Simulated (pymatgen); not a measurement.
# X-ray and neutron powder patterns of PbN₂O₆

PbN₂O₆ (space group Pa3̄, No. 205), a = 7.859 Å. The two patterns below are simulations from the same structure, for Cu Kα radiation (1.5418 Å) and neutrons of 2.52 Å (without magnetic scattering). The axis d doesn’t depend on the wavelength, so lines of the same planes stand at the same place.

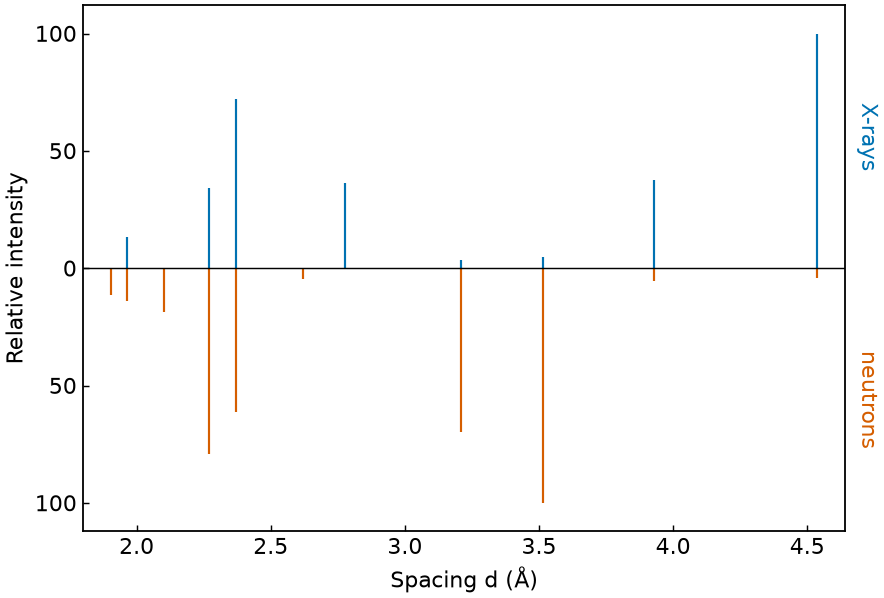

In the range that both cover, (111) (d = 4.537 Å) is the strongest line with X-rays and (210) (d = 3.514 Å) with neutrons. (210) goes from 5 % with X-rays to 100 % with neutrons. (111) goes from 100 % with X-rays to 4 % with neutrons. X-rays scatter from electrons, so Pb with 82 of them outweighs N with 7, and the atoms' scattering falls off towards small d. Neutrons scatter from nuclei, without such a fall-off, and with scattering lengths that have nothing to do with the number of electrons: 9.4 fm for Pb, 5.8 fm for O and 9.4 fm for N. The X-ray pattern was computed with B factors of 0.6 to 1.0 Å², the neutron pattern with B factors of 0.7 to 1.3 Å². Both patterns are scaled to their strongest line in the range shown; lines under about 0.5 % are missing.

What the underlying runs cost (pymatgen, PbN2O6), all on 1 thread of Arm Neoverse V2, shared host:

| run | wall time |
| --- | --- |
| X-ray powder pattern | 1.1 s |
| neutron powder pattern | 1.1 s |
